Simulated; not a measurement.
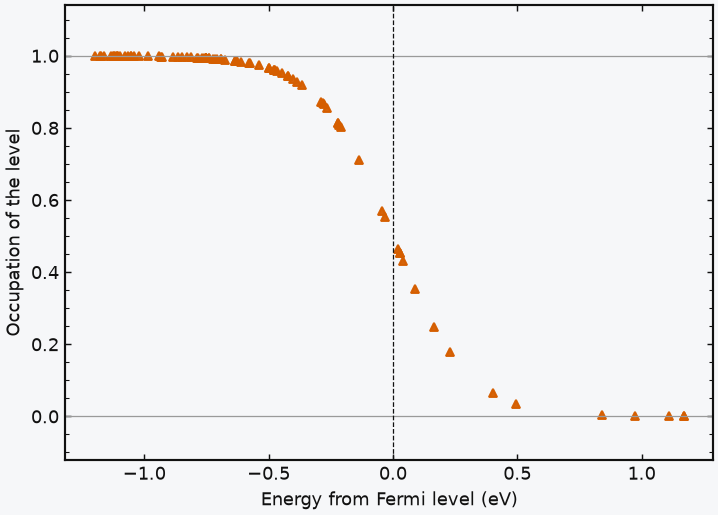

Occupations of the one-electron levels of the k mesh against their energy, from a run on ZnNi3N, space group Pm-3m, 5 atoms in the cell, with the program.

**Name the smearing function and its width.**

Fermi-Dirac smearing with a width of 0.15 eV. The occupations stay between 0 and 1 and have long exponential tails; the slope at the Fermi level is 1/(4 × width).

Cost: the run behind this (5 atoms in its input) took 8.3 s on one thread of Intel Xeon 6975P-C (Granite Rapids). The host was shared with other jobs. The program was a development build.
